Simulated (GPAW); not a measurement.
# What local fields do to RbCl

RbCl in the cubic space group Fm3̄m, with a = 6.548 Å. The run used LDA in GPAW, in the random-phase approximation with local fields, on a mesh of 18 × 18 × 18 k-points, with Lorentzian lines of 0.20 eV full width, widened afterwards by a Gaussian of 0.22 eV to dampen the ripples of the k-mesh.

An outer field makes the electrons answer unevenly within the cell, and that unevenness acts back on them. Leaving it out gives the dashed curve.

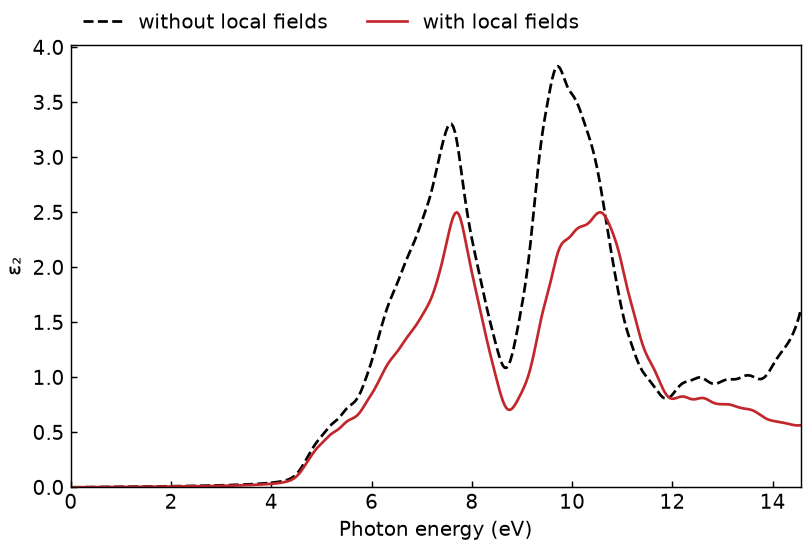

Local fields take the electrons' dielectric constant ε∞ from 2.71 to 2.29, a change of −15.4 %. Over the range shown they shrink the area under ε₂ by 27 %.

Small bumps, above all near the onset, can be left over from the k-mesh. The attraction between electron and hole is left out; with a gap this wide it binds excitons that shape the first part of a measured spectrum. The gap of LDA is as a rule too small: direct transitions that show just above it here may need more energy in the real crystal.

Unless a measurement is named, the values are calculated.

Wall times in the study that this comes from, which may hold more runs than are used here (GPAW, LDA, RbCl, 2 atoms, cutoff 450 eV), all on 1 thread of AMD EPYC 9R45 (Zen 5), shared host:

| run | k-mesh | local-field cutoff | wall time |
| --- | --- | --- | --- |
| SCF | 6×6×6 | – | 2.6 s |
| states at fixed density | 18×18×18 | – | 2 min |
| dielectric function | 18×18×18 | 100 eV | 23 s |

Each time is that of one step. Some steps read the files of earlier runs, which need not all be listed here.
